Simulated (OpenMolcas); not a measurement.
**SiH: single-point calculation**

SiH, multiplicity 2, computed with M06-2X/cc-pVDZ, UKS (OpenMolcas 26.06).

The geometry comes from this level: GFN2-xTB.

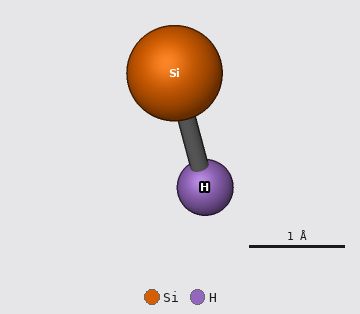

*The structure (ball-and-stick view, seen at an oblique angle).*

Bond lengths as drawn: H–Si 1.52 Å.

### The input
```
* HSi Kohn-Sham DFT
>>> EXPORT MOLCAS_PRINT=2
&GATEWAY
BasLib = $CurrDir
Coord
2
angstrom
Si       0.000000       0.000000       0.000000
H        0.000000       0.000000       1.516560
Basis = cc-pVDZ
Group = NoSym
&SEWARD
GridInput
Grid=UltraFine
End of Grid
&SCF
UHF
Spin = 2
KSDFT = M062X
Thresholds = 1e-10 1e-07 1e-07 1e-05
PrOrbitals = 1 1
```

Command:
```bash
export MOLCAS_MEM=1860
pymolcas calc.inp > calc.log
```

### What the program printed
```
--- Start Module: gateway ---

                                              &GATEWAY

                       available to each process: 1.9 GB of memory, 1 thread

 Basis Set     1 Label: SI.CC-PVDZ
 Basis set is read from library:.
 basistype.tbl is not found

 Basis Set     2 Label: H.CC-PVDZ
 Basis set is read from library:.
 basistype.tbl is not found

++    Symmetry information:
      ---------------------

                    Character Table for C1

                             E
                    a        1  x, y, xy, Rz, z, xz, Ry, yz, Rx, I
--

++    Basis set information:
      ----------------------

      Basis set label: SI.CC-PVDZ.........

      Electronic valence basis set:
      ------------------
      Associated Effective Charge  14.000000 au
      Associated Actual Charge     14.000000 au
      Nuclear Model: Point charge

      Shell  nPrim  nBasis  Cartesian Spherical Contaminant
         s      12       4        X
         p       8       3        X
         d       1       1                 X

      Basis set label: H.CC-PVDZ.........

      Electronic valence basis set:
      ------------------
      Associated Effective Charge   1.000000 au
      Associated Actual Charge      1.000000 au
      Nuclear Model: Point charge

      Shell  nPrim  nBasis  Cartesian Spherical Contaminant
         s       4       2        X
         p       1       1        X
--

++    Molecular structure info:
      -------------------------

                    ************************************************
                    **** Cartesian Coordinates / bohr, angstrom ****
                    ************************************************

     Center  Label                x              y              z                     x              y              z
        1      SI1              0.000000       0.000000       0.000000              0.000000       0.000000       0.000000
        2      H2               0.000000       0.000000       2.865883              0.000000       0.000000       1.516560
--

            Nuclear Potential Energy              4.88505628 au

--- Stop Module: gateway /rc=_RC_ALL_IS_WELL_ ---

--- Start Module: seward ---

                                              &SEWARD

                       available to each process: 1.9 GB of memory, 1 thread

               SEWARD will generate:
                  Multipole Moment integrals up to order  2
                  Kinetic Energy integrals
                  Nuclear Attraction integrals (point charge)
                  One-Electron Hamiltonian integrals
                  Velocity integrals
                  Orbital angular momentum around (  0.0000   0.0000   0.0996 )
                  Velocity quadrupole around (  0.0000   0.0000   0.0996 )
                  Two-Electron Repulsion integrals

                   Integrals are discarded if absolute value <: 1.00E-14
                   Integral cutoff threshold is set to       <: 1.00E-16

            Nuclear Potential Energy              4.88505628 au

      Basis set specifications :
      Symmetry species         a
      Basis functions           23

--- Stop Module: seward /rc=_RC_ALL_IS_WELL_ ---

--- Start Module: scf ---

                                                &SCF

                       available to each process: 1.9 GB of memory, 1 thread

++    Input section:
      --------------

      Header of the integral files:

      Cartesian coordinates in angstrom:
      -----------------------------------------------------
      No.  Label        X            Y            Z
      -----------------------------------------------------
       1   SI1        0.00000000   0.00000000   0.00000000
       2   H2         0.00000000   0.00000000   1.51656000
      -----------------------------------------------------
      Nuclear repulsion energy =    4.88505628
--

++    Orbital specifications:
      -----------------------

      Symmetry species               1
                                     a
      Frozen orbitals                0
      Occupied orbitals alpha        8
      Occupied orbitals beta         7
      Secondary orbitals alpha      15
      Secondary orbitals beta       16
      Deleted orbitals               0
      Total number of orbitals      23
      Number of basis functions     23
--

      Molecular charge                           0.000

      Numerical integration parameters
      --------------------------------
      Radial quadrature type:                         MHL
      Size of radial grid:                            99
      Lebedev angular grid:                           41
      Angular grid pruned with the crowding factor:  1.00E+10
                                 and fading factor:  1.00E+01
      Screening threshold for integral computation:   1.00E-11
      Radial quadrature accuracy:                     1.00E-25
      Maximum batch size:                             128
      AO values are stored on disk
      The same grid will be used for all iterations.

      DFT functional specifications
      -----------------------------
      Using Libxc version: 6.2.2
      Please cite the following reference:
      S. Lehtola, C. Steigemann, M. J.T. Oliveira, and M. A.L. Marques.,  SoftwareX 7, 1–5 (2018) doi:10.1016/j.softx.2017.11.002

      * Minnesota M06-2X hybrid exchange functional
        - Y. Zhao and D. G. Truhlar.,  Theor. Chem. Acc. 120, 215 (2008) doi:10.1007/s00214-007-0310-x
      * Minnesota M06-2X correlation functional
        - Y. Zhao and D. G. Truhlar.,  Theor. Chem. Acc. 120, 215 (2008) doi:10.1007/s00214-007-0310-x

++    Optimization specifications:
      ----------------------------

      SCF Algorithm: Conventional USCF
      D(i)-D(i-1) density differences are used
      Number of density matrices in core                 5
      Maximum number of NDDO SCF iterations            400
      Maximum number of HF SCF iterations              400
      Threshold for SCF energy change             1.00E-10
      Threshold for density matrix                1.00E-07
      Threshold for Fock matrix                   1.00E-07
      Threshold for linear dependence             1.00E-09
      Threshold at which DIIS is turned on        1.50E-01
      Maximum depth in the DIIS procedure                5
      Maximum depth in the BFGS Hessian update          30
      Threshold at which QNR/C2DIIS is turned on  7.50E-02
      Threshold for Norm(delta) (QNR/C2DIIS)      1.00E-05
      All orbitals punched on: UHFORB
--

      Input vectors read from INPORB
      Orbital file label: *Guess orbitals

++ Convergence information
                               UHF M062X      iterations: Energy and convergence statistics

Iter     Tot. M062X      One-elec.       Two-elec.     Energy      Max Dij or  Max Fij      DNorm      TNorm      AccCon     Time
         Energy          Energy          Energy        Change      Delta Norm                                                in Sec.
   1  -289.923558776  -420.771134490   125.962519437   0.00E+00    1.43E-01*   6.06E-02*    5.94E+00   5.87E+01   None         0.
   2  -289.955522530  -421.235953357   126.395374549  -3.20E-02*   4.95E-02*   1.55E-02*    1.55E+00   5.88E+01   EDIIS        0.
   3  -289.956731792  -421.047101323   126.205313254  -1.21E-03*   7.89E-03*   2.70E-03*    4.22E-01   5.87E+01   c2DIIS       0.
   4  -289.956813369  -421.080324469   126.238454822  -8.16E-05*   5.77E-03*   8.98E-04*    9.05E-02   5.87E+01   QNRc2DIIS    0.
   5  -289.956818699  -421.076326016   126.234451039  -5.33E-06*   2.04E-03*   2.31E-04*    2.30E-02   5.87E+01   QNRc2DIIS    0.
   6  -289.956819243  -421.075596847   126.233721328  -5.43E-07*   3.50E-04*   3.85E-05*    8.42E-03   5.87E+01   QNRc2DIIS    0.
   7  -289.956819260  -421.076147693   126.234272156  -1.76E-08*   2.55E-04*   1.65E-05*    1.22E-03   5.87E+01   QNRc2DIIS    0.
   8  -289.956819264  -421.076017293   126.234141751  -4.29E-09*   8.59E-05*   3.82E-06*    6.48E-04   5.87E+01   QNRc2DIIS    0.
   9  -289.956819265  -421.076044930   126.234169388  -4.15E-10*   1.03E-05*   3.82E-06*    1.80E-04   5.87E+01   QNRc2DIIS    0.
  10  -289.956819265  -421.076027035   126.234151493   1.23E-11*   1.53E-05*   3.82E-06*    4.87E-05   5.87E+01   QNRc2DIIS    0.
  11  -289.956819265  -421.076033885   126.234158343  -6.31E-11    3.77E-05*   3.82E-06*    2.43E-05   5.87E+01   QNRc2DIIS    0.
  12  -289.956819265  -421.076036686   126.234161144  -1.55E-10*   1.40E-06    3.82E-06*    6.22E-05   5.87E+01   QNRc2DIIS    0.
  13  -289.956819265  -421.076037087   126.234161545  -4.83E-12    2.75E-05*   3.82E-06*    2.97E-06   5.87E+01   QNRc2DIIS    0.
  14  -289.956819265  -421.076035896   126.234160354  -1.09E-10*   1.60E-05*   3.82E-06*    4.10E-05   5.87E+01   QNRc2DIIS    0.
  15  -289.956819265  -421.076036117   126.234160574  -6.28E-11    1.94E-05*   3.82E-06*    2.33E-05   5.87E+01   QNRc2DIIS    0.
  16  -289.956819265  -421.076035813   126.234160271  -7.65E-11    2.03E-05*   3.82E-06*    2.85E-05   5.87E+01   QNRc2DIIS    0.
  17  -289.956819265  -421.076035615   126.234160072  -7.97E-11    1.69E-05*   3.82E-06*    2.97E-05   5.87E+01   QNRc2DIIS    0.
  18  -289.956819265  -421.076035595   126.234160053  -6.62E-11    2.00E-05*   3.82E-06*    2.46E-05   5.87E+01   QNRc2DIIS    0.
  19  -289.956819266  -421.076035574   126.234160032  -7.85E-11    1.85E-05*   3.81E-06*    2.91E-05   5.87E+01   QNRc2DIIS    0.
  20  -289.956819266  -421.076035554   126.234160011  -7.26E-11    1.90E-05*   3.81E-06*    2.70E-05   5.87E+01   QNRc2DIIS    0.
  21  -289.956819266  -421.076035537   126.234159994  -7.45E-11    1.89E-05*   3.81E-06*    2.77E-05   5.87E+01   QNRc2DIIS    0.
  22  -289.956819266  -421.076035520   126.234159977  -7.43E-11    1.86E-05*   3.81E-06*    2.76E-05   5.87E+01   QNRc2DIIS    0.
  23  -289.956819266  -421.076035505   126.234159962  -7.32E-11    1.90E-05*   3.81E-06*    2.72E-05   5.87E+01   QNRc2DIIS    0.
  24  -289.956819266  -421.076035492   126.234159949  -7.47E-11    1.88E-05*   3.81E-06*    2.77E-05   5.87E+01   QNRc2DIIS    0.
  25  -289.956819266  -421.076035481   126.234159937  -7.37E-11    1.89E-05*   3.81E-06*    2.74E-05   5.87E+01   QNRc2DIIS    0.
  26  -289.956819266  -421.076035470   126.234159927  -7.40E-11    1.88E-05*   3.81E-06*    2.75E-05   5.87E+01   QNRc2DIIS    0.
  27  -289.956819266  -421.076035460   126.234159917  -7.40E-11    2.41E-01*   3.81E-06*    2.75E-05   5.87E+01   QNRc2DIIS    0.
  28  -289.956819064  -421.075833722   126.233958381   2.02E-07*   4.29E-05*   4.67E-04*    3.53E-01   5.87E+01   QNRc2DIIS    0.
  29  -289.956819064  -421.075832954   126.233957612  -3.97E-10*   2.22E-04*   4.67E-04*    6.89E-05   5.87E+01   QNRc2DIIS    0.
  30  -289.956819061  -421.075831891   126.233956553   3.54E-09*   1.99E-02*   4.68E-04*    3.28E-04   5.87E+01   QNRc2DIIS    0.
  31  -289.956818852  -421.075807931   126.233932802   2.09E-07*   4.11E-01*   5.39E-04*    2.92E-02   5.87E+01   QNRc2DIIS    0.
  32  -289.956818511  -421.076083040   126.234208252   3.41E-07*   7.88E-01*   1.06E-04*    5.97E-01   5.87E+01   QNRc2DIIS    0.
  33  -289.956788264  -421.074944886   126.233100345   3.02E-05*   8.44E-01*   3.45E-03*    1.13E+00   5.87E+01   QNRc2DIIS    0.
  34  -289.956817806  -421.075982006   126.234107923  -2.95E-05*   1.84E-01*   4.15E-04*    1.20E+00   5.87E+01   QNRc2DIIS    0.
  35  -289.956812953  -421.075825927   126.233956698   4.85E-06*   3.08E-01*   1.29E-03*    2.56E-01   5.87E+01   QNRc2DIIS    0.
  36  -289.956778222  -421.075355293   126.233520794   3.47E-05*   6.23E-01*   3.78E-03*    3.99E-01   5.87E+01   QNRc2DIIS    0.
  37  -289.956818921  -421.076058275   126.234183076  -4.07E-05*   6.54E-02*   6.14E-05*    8.35E-01   5.87E+01   QNRc2DIIS    0.
  38  -289.956819226  -421.076034845   126.234159342  -3.05E-07*   4.93E-02*   1.52E-05*    9.50E-02   5.87E+01   QNRc2DIIS    0.
  39  -289.956819000  -421.076053525   126.234178248   2.26E-07*   4.52E-02*   5.86E-05*    7.16E-02   5.87E+01   QNRc2DIIS    0.
  40  -289.956819204  -421.076036453   126.234160972  -2.05E-07*   2.09E-02*   4.46E-05*    6.56E-02   5.87E+01   QNRc2DIIS    0.
  41  -289.956819285  -421.076018328   126.234142766  -8.01E-08*   2.04E-01*   5.80E-05*    3.04E-02   5.87E+01   QNRc2DIIS    0.
  42  -289.956819129  -421.075848146   126.233972740   1.56E-07*   1.16E-02*   4.56E-04*    2.99E-01   5.87E+01   QNRc2DIIS    0.
  43  -289.956818997  -421.075829152   126.233953878   1.32E-07*   5.48E-02*   5.08E-04*    1.71E-02   5.87E+01   QNRc2DIIS    0.
  44  -289.956817852  -421.075726725   126.233852596   1.14E-06*   3.73E-01*   8.35E-04*    8.05E-02   5.87E+01   QNRc2DIIS    0.
  45  -289.956816836  -421.075729467   126.233856354   1.02E-06*   1.75E-01*   9.17E-04*    5.44E-01   5.87E+01   QNRc2DIIS    0.
  46  -289.956819517  -421.076017252   126.234141458  -2.68E-06*   1.13E-02*   2.11E-05*    2.55E-01   5.87E+01   QNRc2DIIS    0.
  47  -289.956819542  -421.076017847   126.234142028  -2.52E-08*   2.45E-03*   2.30E-05*    1.65E-02   5.87E+01   QNRc2DIIS    0.
  48  -289.956819537  -421.076018873   126.234143059   5.55E-09*   4.67E-02*   2.51E-05*    3.59E-03   5.87E+01   QNRc2DIIS    0.
  49  -289.956819614  -421.075995553   126.234119661  -7.75E-08*   1.28E-02*   1.29E-05*    6.85E-02   5.87E+01   QNRc2DIIS    0.
  50  -289.956819626  -421.076010516   126.234134613  -1.16E-08*   2.62E-02*   1.32E-05*    1.89E-02   5.87E+01   QNRc2DIIS    0.
  51  -289.956819637  -421.076000238   126.234124324  -1.11E-08*   1.47E-03*   9.36E-07*    3.85E-02   5.87E+01   QNRc2DIIS    0.
  52  -289.956819637  -421.075993414   126.234117500   4.51E-10*   9.19E-03*   1.47E-05*    2.15E-03   5.87E+01   QNRc2DIIS    0.
  53  -289.956819635  -421.075989691   126.234113779   1.92E-09*   7.71E-03*   2.63E-05*    1.35E-02   5.87E+01   QNRc2DIIS    0.
  54  -289.956819637  -421.076000534   126.234124620  -2.47E-09*   7.83E-05*   1.44E-06*    1.13E-02   5.87E+01   QNRc2DIIS    0.
  55  -289.956819637  -421.075999610   126.234123696  -5.51E-12    9.73E-05*   2.10E-07*    1.15E-04   5.87E+01   QNRc2DIIS    0.
  56  -289.956819637  -421.075999702   126.234123787  -3.41E-13    1.66E-05*   1.18E-08     1.43E-04   5.87E+01   QNRc2DIIS    0.
  57  -289.956819637  -421.075999705   126.234123791   1.14E-13*   7.25E-07    7.59E-10     2.44E-05   5.87E+01   QNRc2DIIS    0.
  58  -289.956819637  -421.075999702   126.234123788   0.00E+00    4.22E-07    2.93E-10     1.07E-06   5.87E+01   QNRc2DIIS    0.

       Convergence after  58 Iterations
--

 *****************************************************************************************************************************
 *                                             SCF/KS-DFT Program, Final results                                             *
 *                                                       Final Results                                                       *
 *****************************************************************************************************************************

::    Total KS-DFT energy                            -289.9568196371
      One-electron energy                            -421.0759997024
      Two-electron energy                             126.2341237882
      Nuclear repulsion energy                          4.8850562771
      Kinetic energy (interpolated)                   289.3292623764
      Virial theorem                                    1.0021690072
      Total spin, S(S+1)                                0.7529137810
      Total spin, S                                     0.5014558308
      Max non-diagonal density matrix element           0.0000004211
      Max non-diagonal Fock matrix element              0.0000000295

      All orbitals with orbital energies smaller than  E(LUMO)+0.5 are printed

++    Molecular orbitals:
      -------------------

      Title: UKS-DFT orbitals (alpha)

      Molecular orbitals for symmetry species 1: a

          Orbital            1         2         3         4         5         6         7         8         9        10
          Energy          -67.0537   -5.5799   -3.8894   -3.8882   -3.8818   -0.5519   -0.3246   -0.2214   -0.0811    0.0958
          Occ. No.          1.0000    1.0000    1.0000    1.0000    1.0000    1.0000    1.0000    1.0000    0.0000    0.0000

          Orbital           11        12        13        14        15        16        17        18
          Energy            0.2610    0.3315    0.3428    0.3564    0.3833    0.3858    0.3863    0.3920
          Occ. No.          0.0000    0.0000    0.0000    0.0000    0.0000    0.0000    0.0000    0.0000

--

      All orbitals with orbital energies smaller than  E(LUMO)+0.5 are printed

++    Molecular orbitals:
      -------------------

      Title: UKS-DFT orbitals (beta)

      Molecular orbitals for symmetry species 1: a

          Orbital            1         2         3         4         5         6         7         8         9        10
          Energy          -67.0491   -5.5779   -3.8870   -3.8803   -3.8750   -0.5209   -0.3102   -0.0737   -0.0522    0.0980
          Occ. No.          1.0000    1.0000    1.0000    1.0000    1.0000    1.0000    1.0000    0.0000    0.0000    0.0000

          Orbital           11        12        13        14        15        16        17
          Energy            0.2504    0.3289    0.3378    0.3432    0.4002    0.4184    0.4240
          Occ. No.          0.0000    0.0000    0.0000    0.0000    0.0000    0.0000    0.0000

--

++    Molecular charges:
      ------------------

      Mulliken charges per centre and basis function type
      ---------------------------------------------------

                            SI1                     H2
                     alpha        beta       alpha        beta
      1s           2.9601      2.9437      0.5272      0.5422
      2px          1.0000      1.0000     -0.0000     -0.0000
      2pz          1.4825      1.4825      0.0043      0.0048
      2py          1.9971      1.0000      0.0020     -0.0000
      3d2+         0.0000      0.0009      0.0000      0.0000
      3d1+         0.0000      0.0000      0.0000      0.0000
      3d0          0.0260      0.0259      0.0000      0.0000
      3d1-         0.0009      0.0000      0.0000      0.0000
      3d2-         0.0000      0.0000      0.0000      0.0000
      Total        7.4665      6.4531      0.5335      0.5469
      Total             13.9196                  1.0804

      Charge            0.0804                 -0.0804

      Total electronic charge=   15.000000

      Total            charge=   -0.000000
--

++    Molecular orbitals:
      -------------------

      Title: Natural orbitals

      Molecular orbitals for symmetry species 1: a

          Orbital            1         2         3         4         5         6         7         8         9        10
          Energy          -67.0507   -5.5773   -3.8876   -3.8830   -3.8822   -0.3817   -0.4720   -0.1305    0.2961    0.3407
          Occ. No.          2.0000    2.0000    2.0000    2.0000    2.0000    1.9999    1.9987    1.0000    0.0013    0.0001

          Orbital           11        12        13        14        15        16        17        18        19        20
          Energy            0.3356    0.2634    0.1733    1.1081    0.1170    0.3603    0.3787    0.8463    0.4062    0.4030
          Occ. No.          0.0000    0.0000    0.0000    0.0000    0.0000    0.0000    0.0000    0.0000    0.0000    0.0000

          Orbital           21        22        23
          Energy            1.0666    1.4613    1.4681
          Occ. No.          0.0000    0.0000    0.0000

--

++    Molecular properties:
      ---------------------

      Charge (e):
                      =   -0.0000
      Dipole Moment (debye):
      Origin of the operator (angstrom)=    0.0000    0.0000    0.0527
                   X= -1.6012E-11               Y=  2.7497E-12               Z=  2.0483E-01           Total=  2.0483E-01
      Quadrupole Moment (debye*angstrom):
      Origin of the operator (angstrom)=    0.0000    0.0000    0.0527
                  XX= -1.1638E+01              XY=  3.8407E-08              XZ=  1.5074E-11              YY= -1.6054E+01
                  YZ= -4.6898E-12              ZZ= -1.6377E+01
      In traceless form (debye*angstrom)
                  XX=  4.5773E+00              XY=  5.7611E-08              XZ=  2.2611E-11              YY= -2.0465E+00
                  YZ= -7.0347E-12              ZZ= -2.5308E+00
--

--- Stop Module: scf /rc=_RC_ALL_IS_WELL_ ---
--- Module scf spent 16 seconds ---

.##################.
.# Happy landing! #.
.##################.

    Timing: Wall=16.97 User=15.34 System=1.59
```

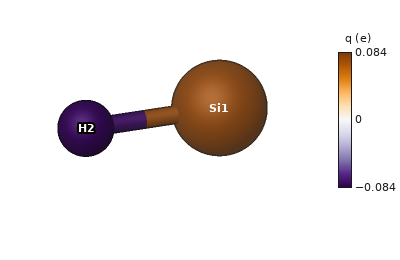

*Mulliken charges, as the colour of each atom (ball-and-stick view, seen at a tilt; atoms are numbered from 1 in the order of the input).*

By element: Si +0.08 and H −0.08 e.

### Results in brief

```json
{"quantity": "outcome", "value": "converged"}
{"quantity": "total energy", "value": "−289.956820 hartree"}
{"quantity": "basis functions", "value": "23"}
{"quantity": "⟨S²⟩", "value": "0.753"}
{"quantity": "dipole moment", "value": "0.20 debye"}
{"quantity": "hardware", "value": "1 thread of Intel Xeon @ 2.90GHz (Ice Lake), 64 GiB of memory available, shared host"}
{"quantity": "wall time", "value": "17 s"}
{"quantity": "peak memory", "value": "0.37 GiB"}
```
